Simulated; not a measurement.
# Single-point calculation of Sr$_{2}$O$_{3}$

- system: Sr$_{2}$O$_{3}$
- method: UKS PBE-D4/def2-TZVP

The geometry comes from this level: PBE0-D4/def2-SVP.

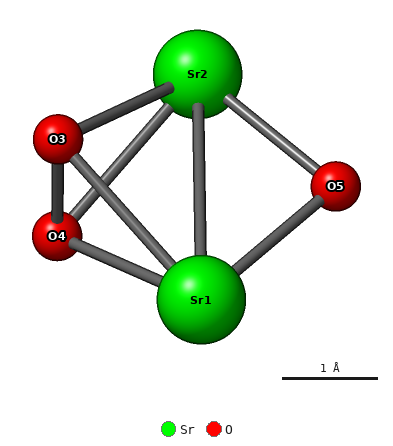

*The structure (ball-and-stick view, seen at a tilt; atoms are numbered from 1 in the order of the input). Sticks mark near contacts.*

Bond lengths as drawn: O–O 1.49 Å, O–Sr 2.17 to 2.33 Å and Sr–Sr 3.24 Å.

### Key numbers

```csv
quantity,value
outcome,converged
total energy,−7811.4145 eV
mean-field energy,−7811.2830 eV
dispersion energy,−0.1315 eV
SCF solution under orbital rotations,stable
HOMO,−3.20 eV
LUMO,−1.50 eV
hardware,"4 threads of Arm Neoverse V2, 23 GiB of memory available, shared host"
wall time,2.4 s (CPU time 8.9 s)
peak memory,0.34 GiB
```

### Input file
```yaml
crystal:
  periodic: [false, false, false]
  atoms:
    - {symbol: Sr, position_ang: [-1.085777, 0.325518, -1.200655]}
    - {symbol: Sr, position_ang: [0.665765, 0.010294, 1.510954]}
    - {symbol: O, position_ang: [1.173668, -0.017370, -0.760271]}
    - {symbol: O, position_ang: [0.426756, -1.263012, -0.422226]}
    - {symbol: O, position_ang: [-1.180403, 0.944571, 0.872199]}
basis:
  gaussian: {orbitals: def2-TZVP, initial_orbitals: start.molden}
magnetization: {spin_polarized: true, initial_magnetization: 0}
hamiltonian: {xc: pbe, dispersion: d4}
scf: {omitted_lower_state_checks: [starts]}
output: {orbitals: {seedname: orbitals}}
```

Launch command:
```bash
dft run in.yaml --threads 4 --pin off --events-out ev --progress --plain --max-ram 3916MiB
```

### Output
```
Functional definition: PBE
  name "PBE"
  cite "Perdew, Burke & Ernzerhof, Phys. Rev. Lett. 77, 3865 (1996) doi:10.1103/PhysRevLett.77.3865"
  parent pbe
  parameter kappa = 0.804
  parameter beta = 0.06672455060314922
  exchange = pbe_x(kappa = kappa, mu = beta*pi^2/3)
  correlation = pbe_c(beta = beta)
these checks for a lower state are left out or cut short: starts
1079 factors; their error is unknown
mean field evaluation 1: about -7811.1168 eV, gradient 6.6e0 eV
mean field evaluation 2: about -7811.2847 eV, gradient 2.0e-1 eV
mean field evaluation 4: about -7811.2829 eV, gradient 1.1e-3 eV
mean field -7811.28291173 eV, -287.0593523285 hartree, gradient 6.9e-6 eV, S^2 0.000000; 0 other end points of the search recorded, 0 dependent functions left out
reference -7811.28297554 eV, -287.0593546733 hartree; 22, 22 occupied and 137, 137 virtual orbitals, 1079 factors
Total energy: -7811.41449961 eV, -287.0641880936 hartree
Checks for a lower state left out: starts
```

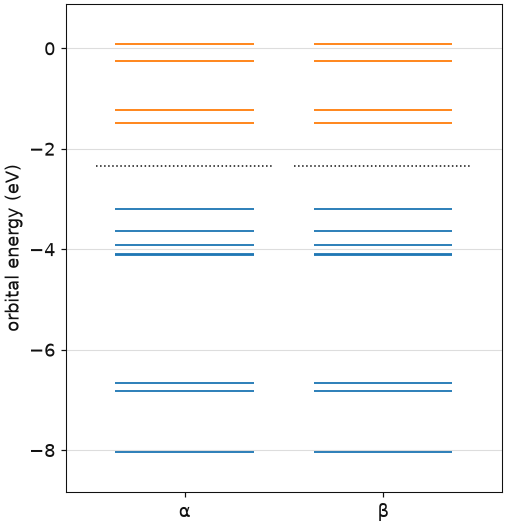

*Orbital energies near the frontier for α and β spins; the dotted line parts filled from empty levels, and levels within 0.02 eV of each other stand side by side.*

α: highest filled −3.20 eV, lowest empty −1.50 eV, 1.70 eV apart; β: highest filled −3.20 eV, lowest empty −1.50 eV, 1.70 eV apart.
